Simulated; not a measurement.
# HfO2 (P2_1/c): V_O (site 1), q = +2, part 2 of 2

Wanted: the geometry of V_O (site 1) at charge +2 in HfO2 (P2_1/c), and the states that it brings. We take a cell of 96 host atoms with 1 O taken out.

Plane-wave PAW DFT, r2SCAN; relaxation and single points of a defect supercell at fixed charge in a uniform background.

So far: The structure; Relaxation, r2SCAN.

## Step 3: Single point

Level of this step: plane-wave PAW DFT, r2SCAN; single point of a charged defect supercell on the structure relaxed with r2SCAN; PAW set soft_1.

Defect states can disperse in a cell of this size, so the energy is taken again at a 2×2×2 shifted mesh, on the relaxed structure. This run also reports how far each state near the gap is spread.

The sampling is now a 2×2×2 shifted mesh.

Input file qp2.point/input.yaml:

```yaml
crystal:
  checkpoint: "../qp2.relax.run"
  host: checkpoint
total_charge: 2
basis:
  ecutwfc: 500
  xc_grid: 2
hamiltonian:
  xc: r2scan
  pseudopotentials: { kind: paw, paw: { folder: soft_1 } }
kpoints:
  mp_grid: { grid: [2, 2, 2], shift: [0.5, 0.5, 0.5] }
scf:
  occupations: { method: fermi_dirac, width: 0.01 }
  max_iter: 80
output:
  forces: true
  eigenvalues: true
  charged_corrections:
    epsilon: [[5.04, 0.0, 0.14], [0.0, 5.07, 0.0], [0.14, 0.0, 4.75]]
    static_epsilon: [[20.65, 0.0, 1.35], [0.0, 18.84, 0.0], [1.35, 0.0, 15.26]]
    defect_position: [0.534971, 0.583262, 0.422132]
  eigenstates: { localisation: true }
  populations: true
  band_densities: [{ bands: [v1, v1] }, { bands: [c1, c1] }]
  write_density: true
  write_potential: true
  volumetric_format: npy
checkpoint:
  read: "../qp2.relax.run"
  write: "../qp2.point.run"
  compress: false
  write_wavefunctions: false
  write_every: 100000
```

Command:

```
dft run input.yaml --threads 10 --pin off --max-ram 37683MiB --backend cuda --events-out ev --progress --plain --runs-dir out
```

Numbers of over 12 decimals in the logs are rounded to 6 here.

The program printed:

```text
[...]
crystal.checkpoint: the structure is that of <dir>, a `relax` run, at its step 5: its result, under r2scan at a charge of 2 e; 95 atoms read, 0 with a starting moment; crystal.structure_sha256 for this input is
[...]
GPU FFT provider: cuFFT
GPU libraries: cuBLAS 13.8.2, cuFFT 12.4.0, cuSOLVER 12.3.4
Crystal: 95 atoms, lattice volume = 1107.655 Å³
Basis set: ecut = 500 eV, 28081 PW (Γ), exchange–correlation on 150×160×160 points (8 copies of the dense FFT grid, shifted against one another)
Bands: 725, of which v1, the nominal top of the filled ones, is band 604 counted from 1 (603 counted from 0)
Symmetry: 1 space group operations
[...]
k-points: 4 of 8 (time reversal used)
[...]
Stability of the state it starts from, as read at its close in the unpolarized treatment: not read negative (Ritz values of 1 − χ₀K, real part plus size of imaginary part, from 1.0 to 1.3, by its mixing steps under no symmetry)
[...]
GPU buffer pool allocated for 480000 grid points (all kernels)
[...]
SCF iter   4: F=-539527.903192 eV  HF=-539527.903192 eV  |F-HF|=1.84e-8  |Δ(HF+E_count)|=   6.29e-9  Δρ=1.86e-6  dr2=2.93e-8  dr2_τ=2.37e-9  ethr=8.28e-12  ⟨swp⟩=11.0  Hψ=30922  notcnv=0
SCF 1 converged in 4 iterations: F = -539527.903192 eV  dr2 = 2.93e-8
[...]
SCF converged after 4 iterations
Free energy (F): -539527.903192 eV
[...]
Internal energy: -539527.903192 eV  (E = F + TS)
E sigma→0 (E₀):  -539527.903192 eV
Fermi energy:    14.486845 eV
[...]
--- Forces (eV/Å), atoms counted from 1 ---
  atom   1  Hf     0.00406738     0.00149437    -0.00327273
  atom   2  Hf     0.00201964     0.00810040    -0.00758169
  [... 8 atoms left out ...]
  atom  11  O     -0.00339163     0.00275193    -0.00503881
  [... 10 atoms left out ...]
  atom  22  O      0.00122592    -0.00378076    -0.00159851
  [... 12 atoms left out ...]
  atom  35  O      0.00368590    -0.00347637     0.00609119
  [... 17 atoms left out ...]
  atom  53  O     -0.00204601     0.00018418    -0.00852706
  [... 19 atoms left out ...]
  atom  73  Hf    -0.00798885     0.00465839    -0.01486387
  [... 7 atoms left out ...]
  atom  81  O      0.00565160     0.00464440     0.00829975
  [... 5 atoms left out ...]
  atom  87  Hf     0.00032691     0.00884080     0.00451128
  [... 2 atoms left out ...]
  atom  90  O     -0.00334282    -0.01575569    -0.00020218
  [... 1 atom left out ...]
  atom  92  O      0.00531140    -0.00014319    -0.00167976
  [... 3 atoms left out ...]
  max |Σ_I F_I| component: 1.29e-3 eV/Å
[...]
F Makov-Payne    = n/a  (the rows are of the electrons' constant alone; dft place-levels tells what screens the charge)
[...]
--- Band table (eV) ---
[...]
[... further k-points left out ...]
--- Löwdin populations: 95 sites ---
  site symbol       q [e]
     0     Hf     24.4895
     1     Hf     24.5022
  [... 8 atoms left out ...]
    10      O      6.6866
  [... 10 atoms left out ...]
    21      O      6.6922
  [... 12 atoms left out ...]
    34      O      6.6913
  [... 17 atoms left out ...]
    52      O      6.7227
  [... 19 atoms left out ...]
    72     Hf     24.4921
  [... 7 atoms left out ...]
    80      O      6.6905
  [... 5 atoms left out ...]
    86     Hf     24.4920
  [... 2 atoms left out ...]
    89      O      6.7341
  [... 1 atom left out ...]
    91      O      6.6911
  [... 3 atoms left out ...]
  spilling = 0.002661 (of n_electrons = 1208.000000)
--- Band densities, each state counted as filled ---
  window                                       electrons  max residual (eV)  cut levels
  bands: [v1, v1]                               2.000000             1.7e-9           0
  bands: [c1, c1]                               2.000000             1.3e-4           0
```

Run time: 12 s. Hardware: 1 × NVIDIA H100 80GB HBM3 with 10 threads of AMD EPYC 7R13 (Zen 3), shared host; peak memory 4 GiB; 67 s of CPU time.

Under r2SCAN at a 2×2×2 shifted mesh the largest force component on this structure is 0.02 eV/Å.

From eigenstates.tsv, first k-point; energies on the run's zero. The participation number counts the atoms that a state is spread over, of 95; bands count from 0.

```csv
spin,band,energy (eV),occupation,participation,largest share on,share
both,598,12.060,2.00,36.8,O10,0.08
both,599,12.111,2.00,42.5,O47,0.05
both,600,12.167,2.00,56.3,O92,0.03
both,601,12.208,2.00,35.1,O93,0.05
both,602,12.348,2.00,17.9,O47,0.10
both,603,12.447,2.00,20.0,O24,0.07
both,604,16.524,0.00,9.9,Hf2,0.24
both,605,17.298,0.00,46.5,Hf2,0.07
both,606,17.394,0.00,58.5,Hf40,0.04
both,607,17.467,0.00,66.8,Hf3,0.03
both,608,17.593,0.00,42.6,Hf73,0.08
```

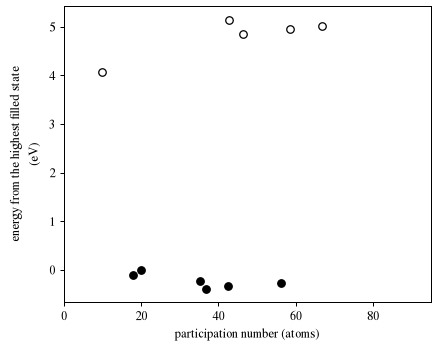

States next to the filling edge at the first k-point: energy against spread. Filled marks are occupied, open marks empty.

Under r2SCAN at the first k-point of a 2×2×2 shifted mesh, the highest filled state is spread over 20 of 95 atoms, and the lowest empty one, 4.08 eV above it, is spread over 10 of 95 atoms.

Valence electrons by atom (Löwdin), nearest atoms first, with the excess over far atoms of the same element, which can also hold differences between inequivalent host sites (the log counts sites from 0):

```csv
atom,distance from the centre (Å),electrons,excess
O90,2.17,6.734,0.045
Hf73,2.27,24.492,0.019
Hf2,2.29,24.502,0.029
Hf87,2.31,24.492,0.019
O22,2.40,6.692,0.003
O81,2.52,6.690,0.001
O35,2.70,6.691,0.002
O11,2.71,6.687,-0.003
```

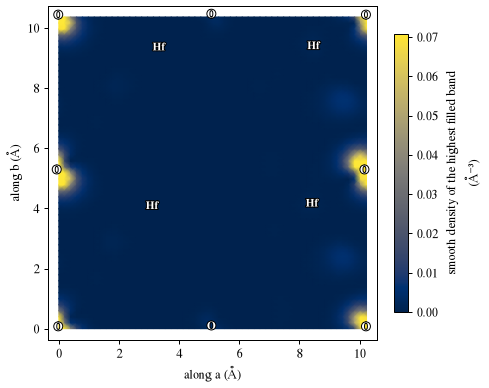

Smooth density of the highest filled band in the ab plane at fractional z = 0.422, through the centre, with atoms of Hf and O within 0.45 Å of it.

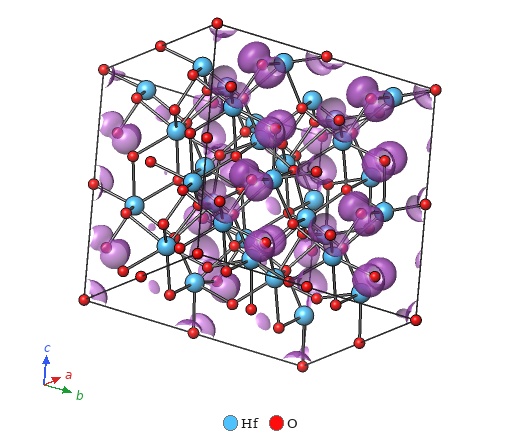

Surface of smooth density of the highest filled band = 0.01 Å⁻³, which holds about 70 % of the integral of its size. Bonds to atoms that aren't drawn are left out.

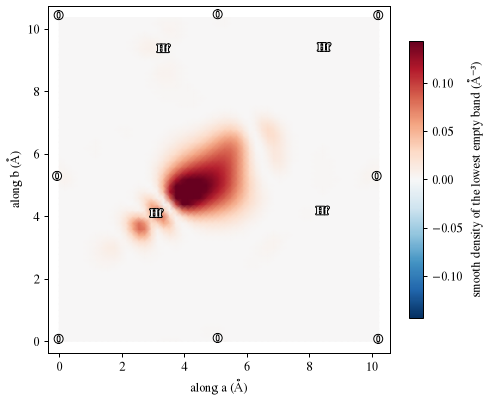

Smooth density of the lowest empty band in the ab plane at fractional z = 0.422, through the centre, with atoms of Hf and O within 0.45 Å of it.

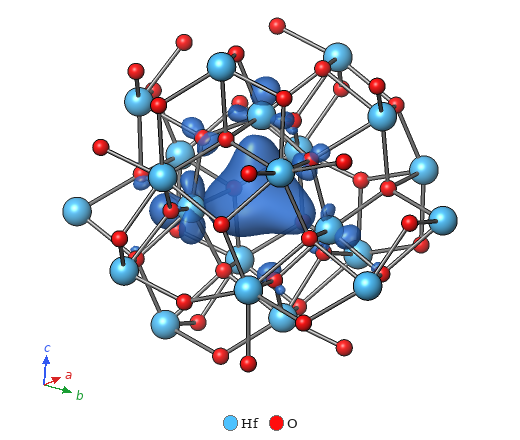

Surface of smooth density of the lowest empty band = 0.04 Å⁻³, which holds about 50 % of the integral of its size. Atoms within 5.5 Å of the centre are drawn.

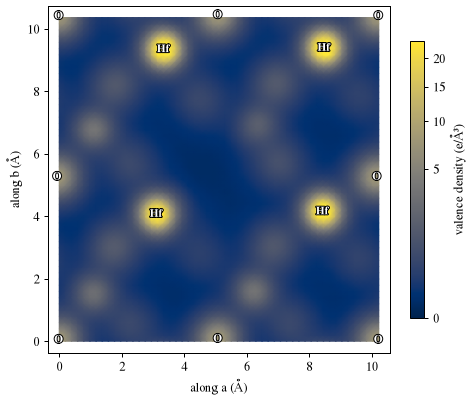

Valence density in the ab plane at fractional z = 0.422, through the centre, with atoms of Hf and O within 0.45 Å of it. It is the smooth field of the valence electrons, not physical close to the nuclei. The colour scale is stretched toward low values.

From the caveats of place-levels on the r2SCAN run of this state at a 2×2×2 shifted mesh, each cut to its opening words:

- charge +2: it parts from the run at its places by a charge that spreads by about 2.1 Å along one vector (1.7 Å or more is wide), by its potential at epsilon [[5.04, 0, [...]
- charge +2: its alignment with the host at atomic sites is doubtful: the mean over the far sites moves by +0.0524 eV from their farther parts to their nearer, more than [...]

## Step 4: What came out

```json
{
  "charge": "+2",
  "total moment": "none, the run has no spin polarisation",
  "energy gained in the first finished relaxation of this state as set up": "4.38 eV, from the randomly displaced start",
  "largest displacement from the ideal sites": "0.37 Å",
  "atoms nearest to the centre": "O 2.17, Hf 2.27, Hf 2.29, Hf 2.31, O 2.40, O 2.52 Å",
  "highest filled state at the first k-point": "spread over 20 of 95 atoms",
  "lowest empty state at the first k-point": "4.08 eV above it, spread over 10 of 95 atoms"
}
```

In words: At charge +2 the cell relaxes by 4.38 eV from its start (a figure that depends in part on that start) in its first finished relaxation; after the last one (r2SCAN) atoms stand up to 0.37 Å from the ideal sites; at the first k-point the highest filled state is spread over 20 of 95 atoms and the lowest empty one lies 4.08 eV above it. place-levels (r2SCAN) holds charge +2 at 0 μB, and puts (+2/+1) at 2.84 eV above the valence top, with a gap of 4.60 eV. The energy fell by 4.382 eV from the randomly displaced start; against the sites as typed, O90 ends farthest off, by 0.37 Å, once the mean shift is taken out. Against a neutral run at the same places, place-levels reads the difference in charge as wide (2.08 Å where it is widest against the cell, wide from 1.75 Å); the carrier so read can be that of either run. What this leaves open: r2SCAN makes the gap too small and tends to spread out bound carriers; spin–orbit coupling, which can matter with heavy atoms, is left out.

[Logs are printed without paths, hosts, clocks, repeated set-up lines and the standing remarks that a program may print on its own settings, such as how far it seeks lower states.]

[Hosts, paths, dates, database ids (printed as entryN), source tags and the programs' standing remarks are cut or masked in the printed files.]

[A defect's name tells the site on which it was built; relaxed atoms can leave that site.]

[For some hosts the program warned that the k-mesh of the response run may be too coarse for force constants and the static dielectric constant; such warnings are not shown here.]
